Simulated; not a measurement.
# CaO (Lime): under pressure, part 3 of 4

The task, for CaO (Lime): follow cell and modes under pressure.

DFT PBEsol, scalar-relativistic, plane waves, PAW. The steps go on from the part before.

## 4. The cell under 15 GPa

What is minimised here is the enthalpy; the energy can go up as the cell is squeezed.

input.yaml reads:

```yaml
crystal:
  lattice:
    - [0.0, 2.3522481053, 2.3522481053]
    - [2.3522481053, 0.0, 2.3522481053]
    - [2.3522481053, 2.3522481053, 0.0]
  atoms:
    - { symbol: Ca, position: [0.0, 0.0, 0.0] }
    - { symbol: O, position: [0.5, 0.5, 0.5] }
basis:
  ecutwfc: 420
kpoints:
  mp_grid: { grid: [8, 8, 8] }
hamiltonian:
  xc: pbesol
scf:
  occupations: { method: fixed }
output:
  forces: true
  stress: true
  eigenvalues: true
  write_density: true
  write_potential: true
  elf: true
  volumetric_format: npy
relax:
  adjacent_minimum: "off"
  f_tol: 0.001
  max_steps: 60
  cell: { stress_tol: 0.02, p_target: 15.0 }
```

Run with:

```bash
$ dft run input.yaml --threads 1 --pin off --max-ram 2560MiB --backend cpu --events-out ev --progress --plain --runs-dir out
```

Log:

```text
Warning: RAYON_NUM_THREADS=1 ignored (pool sized by the plan → 1); use --threads N
Engine: dft, aarch64-unknown-linux-gnu
Pseudopotentials: kind: paw
Pseudopotential: Ca, paw, valence charge 10, recommended cutoff 420 eV (normal), Ca.paw
Pseudopotential: O, paw, valence charge 6, recommended cutoff 420 eV (normal), O.paw
Functional definition: PBEsol
  exchange = pbesol_x
  correlation = pbesol_c
Crystal: 2 atoms, lattice volume = 26.030 Å³
Basis set: ecut = 420 eV, 531 PW (Γ), exchange–correlation on 48×48×48 points (8 copies of the dense FFT grid, shifted against one another)
Bands: 12, of which v1, the nominal top of the filled ones, is band 8 counted from 1 (7 counted from 0)
Symmetry: 48 space group operations
Space group: Fm-3m (ITA 225), of the structure as read, at distance tolerance 3.0e-5 Å
k-points: 29 of 512
Non-local potential: Ca, projectors of the file, l = 0: 3, l = 1: 2, l = 2: 2
Non-local potential: O, projectors of the file, l = 0: 2, l = 1: 2, l = 2: 1
PAW form: soft (Blöchl's): semilocal exchange-correlation on the pseudo side does not see the compensation charge
PAW frozen core: Ca, regenerated for the run's functional, and the local potential with it (the file was generated under x = pbe(κ = 0.804, μ = 0.2195149727645171), c = pbe(β = 0.06672455060314922))
PAW frozen core: O, regenerated for the run's functional, and the local potential with it (the file was generated under x = pbe(κ = 0.804, μ = 0.2195149727645171), c = pbe(β = 0.06672455060314922))
PAW one-centre angular grid: Ca, 110 points (default); XC on 64 Gauss nodes
PAW one-centre angular grid: O, 110 points (default); XC on 64 Gauss nodes
Initial density: superposition of atomic densities (neutral atoms: chi_scale 0, normalization atom), corrected by the library's trained network
Initial wavefunctions: pseudopotential atomic-orbital guess
Functional: x = pbesol(κ = 0.804, μ = 0.12345679012345678), c = pbesol(β = 0.046)
SCF iter   1: F=—  HF=-2358.103017 eV  |F-HF|=—  |Δ(HF+E_count)|=         —  Δρ=1.50e-2  dr2=5.21e-2  ethr=1.77e-3  ⟨swp⟩=4.6  Hψ=2055  notcnv=0  defer=9
preconditioner: auto → none  [insulator: Δε(μ)=3.301 eV  Ē_g=18.187 eV  n_scr=8 (ndim 8)  ℏωp=27.2 eV  f_vac=0.000  ε∞_Penn≈3.2]
SCF iter   2: F=—  HF=-2358.096922 eV  |F-HF|=—  |Δ(HF+E_count)|=   6.10e-3  Δρ=1.20e-2  dr2=3.14e-2  ethr=3.26e-4  ⟨swp⟩=2.0  Hψ=751  notcnv=0  defer=48
SCF iter   3: F=—  HF=-2358.089124 eV  |F-HF|=—  |Δ(HF+E_count)|=   7.80e-3  Δρ=1.34e-3  dr2=4.07e-4  ethr=1.97e-4  ⟨swp⟩=2.0  Hψ=498  notcnv=0  defer=53
SCF iter   4: F=—  HF=-2358.089064 eV  |F-HF|=—  |Δ(HF+E_count)|=   6.09e-5  Δρ=3.41e-4  dr2=9.29e-6  ethr=2.54e-6  ⟨swp⟩=2.0  Hψ=623  notcnv=0  defer=54
SCF iter   5: F=—  HF=-2358.089074 eV  |F-HF|=—  |Δ(HF+E_count)|=   1.03e-5  Δρ=1.36e-4  dr2=4.48e-6  ethr=5.81e-8  ⟨swp⟩=2.0  Hψ=580  notcnv=0  defer=1
SCF iter   6: F=—  HF=-2358.089073 eV  |F-HF|=—  |Δ(HF+E_count)|=   1.12e-6  Δρ=2.88e-5  dr2=2.06e-7  ethr=2.80e-8  ⟨swp⟩=2.7  Hψ=536  notcnv=0  defer=1
SCF iter   7: F=-2358.089073 eV  HF=-2358.089073 eV  |F-HF|=1.62e-9  |Δ(HF+E_count)|=   5.01e-8  Δρ=3.15e-6  dr2=2.42e-9  ethr=6.25e-10  ⟨swp⟩=8.9  Hψ=2560  notcnv=0
SCF 1 converged in 7 iterations: F = -2358.089073 eV  dr2 = 2.42e-9
relax step   1: F+E_penalty+E_count = -2358.08907266 eV  Δ(F+E_penalty+E_count) = +0.000e0 eV  max|allowed force component| = 8.447e-30 eV/Å  Δτ_max = 0.0000 Å  P = +4.995 GPa  Ω = 26.030 Å³  (7 SCF iters, dr2 threshold 1.00e-7 eV, accepted)
Crystal: 2 atoms, lattice volume = 23.902 Å³
Basis set: ecut = 420 eV, 459 PW (Γ), exchange–correlation on 48×48×48 points (8 copies of the dense FFT grid, shifted against one another)
Initial density: handed on by an earlier stage of this run
Initial wavefunctions: those handed on with the density
iter 1 solved again at ethr=2.82e-5 eV; its pass at ethr=3.10e-3 eV (dr2=4.52e-3 eV) is discarded
SCF iter   1: F=—  HF=-2357.941277 eV  |F-HF|=—  |Δ(HF+E_count)|=         —  Δρ=5.01e-3  dr2=4.50e-3  ethr=2.82e-5  ⟨swp⟩=1.3  Hψ=2246  notcnv=0  defer=45
preconditioner: auto → none  [insulator: Δε(μ)=3.441 eV  Ē_g=18.630 eV  n_scr=8 (ndim 8)  ℏωp=28.4 eV  f_vac=0.000  ε∞_Penn≈3.3]
SCF iter   2: F=—  HF=-2357.940515 eV  |F-HF|=—  |Δ(HF+E_count)|=   7.61e-4  Δρ=2.03e-3  dr2=8.82e-4  ethr=2.81e-5  ⟨swp⟩=3.0  Hψ=630  notcnv=0  defer=53
SCF iter   3: F=—  HF=-2357.940605 eV  |F-HF|=—  |Δ(HF+E_count)|=   8.97e-5  Δρ=1.77e-3  dr2=5.83e-4  ethr=5.51e-6  ⟨swp⟩=2.5  Hψ=570  notcnv=0  defer=53
SCF iter   4: F=—  HF=-2357.940545 eV  |F-HF|=—  |Δ(HF+E_count)|=   5.98e-5  Δρ=3.99e-4  dr2=1.79e-5  ethr=3.64e-6  ⟨swp⟩=2.0  Hψ=488  notcnv=0  defer=40
SCF iter   5: F=—  HF=-2357.940560 eV  |F-HF|=—  |Δ(HF+E_count)|=   1.50e-5  Δρ=5.18e-5  dr2=2.14e-7  ethr=1.12e-7  ⟨swp⟩=2.1  Hψ=543  notcnv=0
SCF iter   6: F=-2357.940560 eV  HF=-2357.940560 eV  |F-HF|=5.24e-9  |Δ(HF+E_count)|=   6.64e-8  Δρ=7.26e-6  dr2=6.81e-9  ethr=1.25e-9  ⟨swp⟩=8.6  Hψ=2376  notcnv=0
SCF 2 converged in 6 iterations: F = -2357.940560 eV  dr2 = 6.81e-9
relax step   2: F+E_penalty+E_count = -2357.94056043 eV  Δ(F+E_penalty+E_count) = +1.485e-1 eV  max|allowed force component| = 4.766e-30 eV/Å  Δτ_max = 0.0000 Å  P = +19.329 GPa  Ω = 23.902 Å³  energy of the carried Pulay correction = +6.577e-3 eV  (6 SCF iters, dr2 threshold 2.00e-7 eV, accepted)
Crystal: 2 atoms, lattice volume = 24.507 Å³
iter 1 solved again at ethr=3.36e-6 eV; its pass at ethr=3.10e-3 eV (dr2=5.38e-4 eV) is discarded
SCF iter   1: F=—  HF=-2358.002676 eV  |F-HF|=—  |Δ(HF+E_count)|=         —  Δρ=1.65e-3  dr2=5.02e-4  ethr=3.36e-6  ⟨swp⟩=1.2  Hψ=2214  notcnv=0  defer=8
preconditioner: auto → none  [insulator: Δε(μ)=3.460 eV  Ē_g=18.517 eV  n_scr=8 (ndim 8)  ℏωp=28.1 eV  f_vac=0.000  ε∞_Penn≈3.3]
SCF iter   2: F=—  HF=-2358.002607 eV  |F-HF|=—  |Δ(HF+E_count)|=   6.95e-5  Δρ=7.32e-4  dr2=1.23e-4  ethr=3.14e-6  ⟨swp⟩=2.0  Hψ=527  notcnv=0  defer=52
SCF iter   3: F=—  HF=-2358.002604 eV  |F-HF|=—  |Δ(HF+E_count)|=   2.95e-6  Δρ=5.24e-4  dr2=5.15e-5  ethr=7.69e-7  ⟨swp⟩=2.0  Hψ=510  notcnv=0  defer=50
SCF iter   4: F=—  HF=-2358.002603 eV  |F-HF|=—  |Δ(HF+E_count)|=   1.51e-6  Δρ=1.21e-4  dr2=1.75e-6  ethr=3.22e-7  ⟨swp⟩=2.0  Hψ=435  notcnv=0  defer=50
SCF iter   5: F=-2358.002604 eV  HF=-2358.002604 eV  |F-HF|=5.10e-9  |Δ(HF+E_count)|=   1.54e-6  Δρ=1.47e-5  dr2=1.73e-8  ethr=1.25e-9  ⟨swp⟩=7.9  Hψ=2628  notcnv=0
SCF 3 converged in 5 iterations: F = -2358.002604 eV  dr2 = 1.73e-8
relax step   3: F+E_penalty+E_count = -2358.00260409 eV  Δ(F+E_penalty+E_count) = -6.204e-2 eV  max|allowed force component| = 4.174e-30 eV/Å  Δτ_max = 0.0000 Å  P = +14.639 GPa  Ω = 24.507 Å³  energy of the carried Pulay correction = +4.650e-3 eV  (5 SCF iters, dr2 threshold 2.00e-7 eV, accepted)
Crystal: 2 atoms, lattice volume = 24.460 Å³
iter 1 solved again at ethr=2.04e-8 eV; its pass at ethr=3.10e-3 eV (dr2=3.26e-6 eV) is discarded
SCF iter   1: F=—  HF=-2357.998345 eV  |F-HF|=—  |Δ(HF+E_count)|=         —  Δρ=1.29e-4  dr2=2.87e-6  ethr=2.04e-8  ⟨swp⟩=2.0  Hψ=2078  notcnv=0
preconditioner: auto → none  [insulator: Δε(μ)=3.462 eV  Ē_g=18.528 eV  n_scr=8 (ndim 8)  ℏωp=28.1 eV  f_vac=0.000  ε∞_Penn≈3.3]
SCF iter   2: F=—  HF=-2357.998345 eV  |F-HF|=—  |Δ(HF+E_count)|=   3.25e-8  Δρ=5.32e-5  dr2=6.69e-7  ethr=1.79e-8  ⟨swp⟩=2.0  Hψ=464  notcnv=0
SCF iter   3: F=—  HF=-2357.998344 eV  |F-HF|=—  |Δ(HF+E_count)|=   4.70e-8  Δρ=4.17e-5  dr2=3.07e-7  ethr=1.25e-9  ⟨swp⟩=9.7  Hψ=2538  notcnv=0
SCF iter   4: F=-2357.998344 eV  HF=-2357.998344 eV  |F-HF|=5.46e-9  |Δ(HF+E_count)|=   2.85e-8  Δρ=9.07e-6  dr2=9.47e-9  ethr=1.25e-9  ⟨swp⟩=8.0  Hψ=1778  notcnv=0
SCF 4 converged in 4 iterations: F = -2357.998344 eV  dr2 = 9.47e-9
relax step   4: F+E_penalty+E_count = -2357.99834443 eV  Δ(F+E_penalty+E_count) = +4.260e-3 eV  max|allowed force component| = 5.686e-30 eV/Å  Δτ_max = 0.0000 Å  P = +14.989 GPa  Ω = 24.460 Å³  energy of the carried Pulay correction = +4.800e-3 eV  (4 SCF iters, dr2 threshold 2.00e-7 eV, accepted)
Initial wavefunctions: pseudopotential atomic-orbital guess (no wavefunctions were taken with the density)
iter 1 solved again at ethr=1.29e-6 eV; its pass at ethr=3.10e-3 eV (dr2=2.07e-4 eV) is discarded
SCF iter   1: F=—  HF=-2357.994899 eV  |F-HF|=—  |Δ(HF+E_count)|=         —  Δρ=4.03e-4  dr2=5.82e-6  ethr=1.29e-6  ⟨swp⟩=2.1  Hψ=2875  notcnv=0  defer=44
preconditioner: auto → none  [insulator: Δε(μ)=3.462 eV  Ē_g=18.527 eV  n_scr=8 (ndim 8)  ℏωp=28.1 eV  f_vac=0.000  ε∞_Penn≈3.3]
SCF iter   2: F=—  HF=-2357.994904 eV  |F-HF|=—  |Δ(HF+E_count)|=   5.17e-6  Δρ=1.97e-4  dr2=3.25e-6  ethr=3.64e-8  ⟨swp⟩=2.0  Hψ=464  notcnv=0  defer=2
SCF iter   3: F=—  HF=-2357.994908 eV  |F-HF|=—  |Δ(HF+E_count)|=   3.80e-6  Δρ=1.20e-4  dr2=1.31e-6  ethr=2.03e-8  ⟨swp⟩=2.0  Hψ=442  notcnv=0
SCF iter   4: F=—  HF=-2357.994906 eV  |F-HF|=—  |Δ(HF+E_count)|=   1.49e-6  Δρ=1.06e-5  dr2=6.59e-9  ethr=8.16e-9  ⟨swp⟩=2.0  Hψ=450  notcnv=0
SCF iter   5: F=—  HF=-2357.994906 eV  |F-HF|=—  |Δ(HF+E_count)|=   8.03e-9  Δρ=2.01e-6  dr2=2.37e-10  ethr=4.12e-11  ⟨swp⟩=2.1  Hψ=468  notcnv=0
SCF iter   6: F=-2357.994906 eV  HF=-2357.994906 eV  |F-HF|=0.00e0  |Δ(HF+E_count)|=  3.06e-10  Δρ=1.02e-7  dr2=1.47e-12  ethr=1.00e-12  ⟨swp⟩=5.0  Hψ=2031  notcnv=0
SCF 5 converged in 6 iterations: F = -2357.994906 eV  dr2 = 1.47e-12
relax step   5: F+E_penalty+E_count = -2357.99490631 eV  Δ(F+E_penalty+E_count) = +3.438e-3 eV  max|allowed force component| = 7.823e-30 eV/Å  Δτ_max = 0.0000 Å  P = +14.719 GPa  Ω = 24.460 Å³  stress off target by 2.81e-1 GPa  SCF on the basis re-selected at this cell (its energy is not comparable with the rows above)  (6 SCF iters)
basis re-selected at this cell: Δ(F+E_penalty+E_count) = +3.438e-3 eV, ΔP = -0.270 GPa vs the last step (what re-selecting the basis moved, of the pressure what is left beyond the Pulay correction that the steps carried, after the strain that the cell walked since its last selection, with what the two solves' SCF thresholds leave and, on support functions, any second-order correction that the steps lacked; it is no measure of the basis error at this ecutwfc). This SCF's stress stands 2.81e-1 GPa from its target on what of the cell is left free (relax.cell.stress_tol is 2.00e-2 GPa) and its largest allowed force component is 7.82e-30 eV/Å (relax.f_tol is 1.00e-3 eV/Å): not within both, so this SCF does not close the relaxation
Crystal: 2 atoms, lattice volume = 24.421 Å³
iter 1 solved again at ethr=1.31e-8 eV; its pass at ethr=3.10e-3 eV (dr2=2.10e-6 eV) is discarded
SCF iter   1: F=—  HF=-2357.991493 eV  |F-HF|=—  |Δ(HF+E_count)|=         —  Δρ=1.01e-4  dr2=1.84e-6  ethr=1.31e-8  ⟨swp⟩=2.0  Hψ=2078  notcnv=0
preconditioner: auto → none  [insulator: Δε(μ)=3.461 eV  Ē_g=18.534 eV  n_scr=8 (ndim 8)  ℏωp=28.1 eV  f_vac=0.000  ε∞_Penn≈3.3]
SCF iter   2: F=—  HF=-2357.991493 eV  |F-HF|=—  |Δ(HF+E_count)|=   6.18e-7  Δρ=4.40e-5  dr2=4.37e-7  ethr=1.15e-8  ⟨swp⟩=2.0  Hψ=467  notcnv=0
SCF iter   3: F=—  HF=-2357.991493 eV  |F-HF|=—  |Δ(HF+E_count)|=   7.31e-9  Δρ=3.30e-5  dr2=2.01e-7  ethr=1.23e-9  ⟨swp⟩=9.1  Hψ=2427  notcnv=0
SCF iter   4: F=-2357.991493 eV  HF=-2357.991493 eV  |F-HF|=4.88e-9  |Δ(HF+E_count)|=   9.41e-9  Δρ=7.54e-6  dr2=6.65e-9  ethr=1.23e-9  ⟨swp⟩=7.9  Hψ=1721  notcnv=0
SCF 6 converged in 4 iterations: F = -2357.991493 eV  dr2 = 6.65e-9
relax step   6: F+E_penalty+E_count = -2357.99149344 eV  Δ(F+E_penalty+E_count) = +3.413e-3 eV  max|allowed force component| = 6.640e-30 eV/Å  Δτ_max = 0.0000 Å  P = +15.001 GPa  Ω = 24.421 Å³  energy of the carried Pulay correction = +1.203e-4 eV  (4 SCF iters, dr2 threshold 1.97e-7 eV, accepted)
iter 1 solved again at ethr=1.46e-6 eV; its pass at ethr=3.10e-3 eV (dr2=2.33e-4 eV) is discarded
SCF iter   1: F=—  HF=-2357.991448 eV  |F-HF|=—  |Δ(HF+E_count)|=         —  Δρ=8.48e-6  dr2=7.45e-9  ethr=1.46e-6  ⟨swp⟩=2.0  Hψ=2880  notcnv=0  defer=45
eigensolver tolerance schedule: the retry pair's looser diagonalisation over-reported the residual by 31331.21 of it (diagonalisation noise at an unbounded share of the residual, at the tolerance the schedule requests for it); recorded, not acted on — ethr = c·dr2/N_el stays at c = 1.0e-1
SCF iter   2: F=—  HF=-2357.991448 eV  |F-HF|=—  |Δ(HF+E_count)|=   2.23e-7  Δρ=3.78e-6  dr2=2.18e-9  ethr=4.65e-11  ⟨swp⟩=2.6  Hψ=604  notcnv=0  defer=1
SCF iter   3: F=—  HF=-2357.991448 eV  |F-HF|=—  |Δ(HF+E_count)|=   2.24e-9  Δρ=2.90e-6  dr2=1.49e-9  ethr=1.36e-11  ⟨swp⟩=2.0  Hψ=464  notcnv=0  defer=1
SCF iter   4: F=—  HF=-2357.991448 eV  |F-HF|=—  |Δ(HF+E_count)|=  1.86e-10  Δρ=7.04e-7  dr2=1.11e-10  ethr=9.29e-12  ⟨swp⟩=2.0  Hψ=438  notcnv=0  defer=1
SCF iter   5: F=-2357.991448 eV  HF=-2357.991448 eV  |F-HF|=9.09e-13  |Δ(HF+E_count)|=  1.00e-11  Δρ=1.17e-7  dr2=2.16e-12  ethr=1.00e-12  ⟨swp⟩=6.0  Hψ=2242  notcnv=0
SCF 7 converged in 5 iterations: F = -2357.991448 eV  dr2 = 2.16e-12
relax step   7: F+E_penalty+E_count = -2357.99144820 eV  Δ(F+E_penalty+E_count) = +4.524e-5 eV  max|allowed force component| = 1.065e-29 eV/Å  Δτ_max = 0.0000 Å  P = +14.997 GPa  Ω = 24.421 Å³  stress off target by 3.41e-3 GPa  SCF on the basis re-selected at this cell (its energy is not comparable with the rows above)  (5 SCF iters)
basis re-selected at this cell: Δ(F+E_penalty+E_count) = +4.524e-5 eV, ΔP = -0.005 GPa vs the last step (what re-selecting the basis moved, of the pressure what is left beyond the Pulay correction that the steps carried, after the strain that the cell walked since its last selection, with what the two solves' SCF thresholds leave and, on support functions, any second-order correction that the steps lacked; it is no measure of the basis error at this ecutwfc). This SCF's stress stands 3.41e-3 GPa from its target on what of the cell is left free (relax.cell.stress_tol is 2.00e-2 GPa) and its largest allowed force component is 1.06e-29 eV/Å (relax.f_tol is 1.00e-3 eV/Å): within both
SCF converged after 5 iterations
Free energy (F): -2357.991448 eV
Harris-Foulkes:  -2357.991448 eV  (|F-HF|=9.09e-13)
Internal energy: -2357.991448 eV  (E = F + TS)
E sigma→0 (E₀):  -2357.991448 eV
Fermi energy:    9.052032 eV
--- Per-component energies (eV) ---
  E_band       = -74.677823
  E_kinetic    = 459.717993
  E_local      = -822.514163  (includes V_loc(G=0)·N_el)
  E_nonlocal   = 113.362226
  E_hartree    = 271.903939
  E_xc         = -211.893351
  E_vxc        = -268.152558  (∫ρ·V_xc dr)
  E_paw        = -989.506575  (= ΣΔE_a)
  E_vpaw       = -100.901634  (= ΣTr[D̂ρ^β])
  E_aug_tail   = 0.002454  (compensation charges beyond the density's cutoff)
  E_ewald      = -1179.218055
  E_core_change = 0.154082  (= ΣΔE_core)
  E_smearing   = -0.000000  (= −TS)
  E_closure    = 0.000000  (closes the sum)
  Σ components = -2357.991448   (vs F -2357.991448, Δ=0.00e0)
--- Forces (eV/Å), atoms counted from 1 ---
  atom   1  Ca    -0.00000000     0.00000000     0.00000000
  atom   2  O      0.00000000    -0.00000000     0.00000000
  max |Σ_I F_I| component: 1.87e-29 eV/Å
--- Stress (GPa, compression-positive) ---
       14.996590      -0.000000       0.000000
        0.000000      14.996590       0.000000
       -0.000000       0.000000      14.996590
  P = ⅓ Tr σ = 14.9966 GPa (149.966 kbar)
--- Band table (eV; the first three rows and the last of 29) ---
  k-point 0: bands = ["-27.8523", "-8.5743", "-8.5743", "-8.5743", "-6.6221", "9.0520", "9.0520", "9.0520", "14.7465", "15.5390", "15.5390", "15.5390"]
  k-point 1: bands = ["-27.8254", "-8.9995", "-8.5854", "-8.5854", "-6.1982", "8.4648", "8.7857", "8.7857", "15.4006", "15.5587", "15.8527", "15.8527"]
  k-point 2: bands = ["-27.7595", "-9.7044", "-8.6116", "-8.6116", "-5.4936", "7.3337", "8.2237", "8.2237", "15.6192", "16.6819", "16.6819", "16.9802"]
  k-point 28: bands = ["-27.6079", "-9.3659", "-9.2356", "-9.2356", "-5.6744", "7.5379", "8.0061", "8.0061", "15.6905", "15.6905", "18.3899", "19.5403"]
--- Relaxed structure (5 steps of the walk, 5 accepted, 2 SCFs on fresh bases) ---
  F+E_penalty+E_count = -2357.99144820 eV   max|allowed force component| = 1.065e-29 eV/Å   (the final SCF, on the basis selected at the relaxed cell)
  cell:  # Å, volume = 24.4214 Å³
    - [1.581156482117808e-33, 2.3027515667413994, 2.3027515667413994]
    - [2.3027515667413994, 1.0190859249801615e-34, 2.3027515667413994]
    - [2.3027515667413994, 2.3027515667413994, -3.0046771956481186e-33]
  atoms:
    - { symbol: Ca, position: [-5.1172587301818526e-36, 9.381641005338956e-36, 1.791040555565743e-35] }
    - { symbol: O, position: [0.5, 0.5, 0.5] }
```

It took 9.7 s on 1 thread of Arm Neoverse N1, shared host; peak memory 0.27 GiB.

The steps of the relaxation:

| step | E - E(step 1) (eV/cell) | largest force component (eV/Å) | pressure (GPa) | volume (Å³) |
| --- | --- | --- | --- | --- |
| 1 | 0.0000 | 0.0000 | 5.00 | 26.03 |
| 2 | 0.1485 | 0.0000 | 19.33 | 23.90 |
| 3 | 0.0865 | 0.0000 | 14.64 | 24.51 |
| 4 | 0.0907 | 0.0000 | 14.99 | 24.46 |
| 5 | 0.0942 | 0.0000 | 14.72 | 24.46 |
| 6 | 0.0976 | 0.0000 | 15.00 | 24.42 |
| 7 | 0.0976 | 0.0000 | 15.00 | 24.42 |

Step 1 is the start. Steps 5, 7 each repeat the geometry before them on a plane-wave basis chosen anew, so the energy can jump there without any move.

Lengths and angles in the start's conventional setting:

«Before» is this run's own start.

|  | before | after | change |
| --- | --- | --- | --- |
| a (Å) | 4.704 | 4.606 | -2.1 % |
| b (Å) | 4.704 | 4.606 | -2.1 % |
| c (Å) | 4.704 | 4.606 | -2.1 % |
| volume (Å³/atom) | 13.02 | 12.21 | -6.2 % |
| shortest distance (Å) | 2.352 | 2.303 | -2.1 % |
| space group (0.01 Å) | Fm-3m | Fm-3m | same |

The run keeps the 48 symmetry operations of the start, so it could not have lowered the symmetry.

Axes a, b and c in the maps are those of this run's conventional cell (a, b, c = 4.606, 4.606, 4.606 Å).

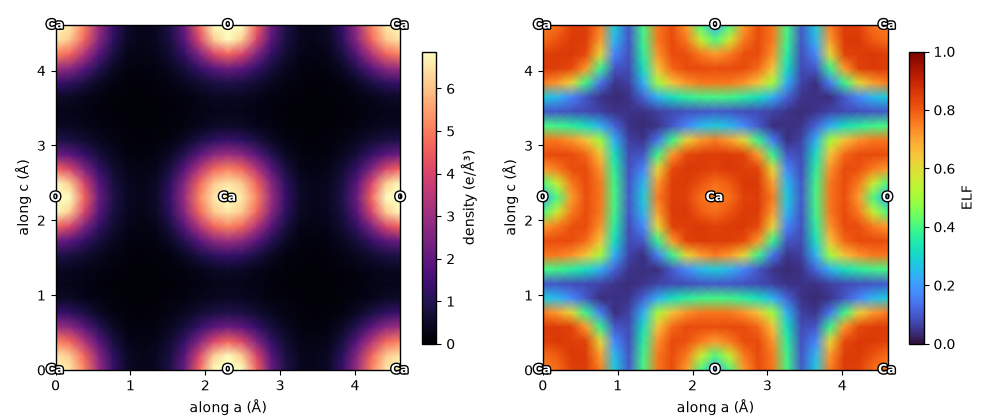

Density (left) and ELF (right) in a lattice plane of the grid's cell (edges 4.61 and 4.61 Å, at 0.000 of the third edge), which holds Ca and O. Only atoms in the plane are labelled. Both are smooth fields of the valence electrons: close to the nuclei they are not physical.

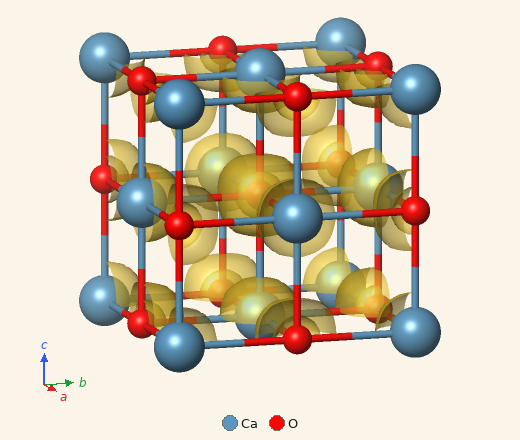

Surface of ELF = 0.77, drawn in one cell.

Outside the cores ELF peaks at 0.83 in the shell around O, 0.7 Å from O.

[end of part 3 of 4]
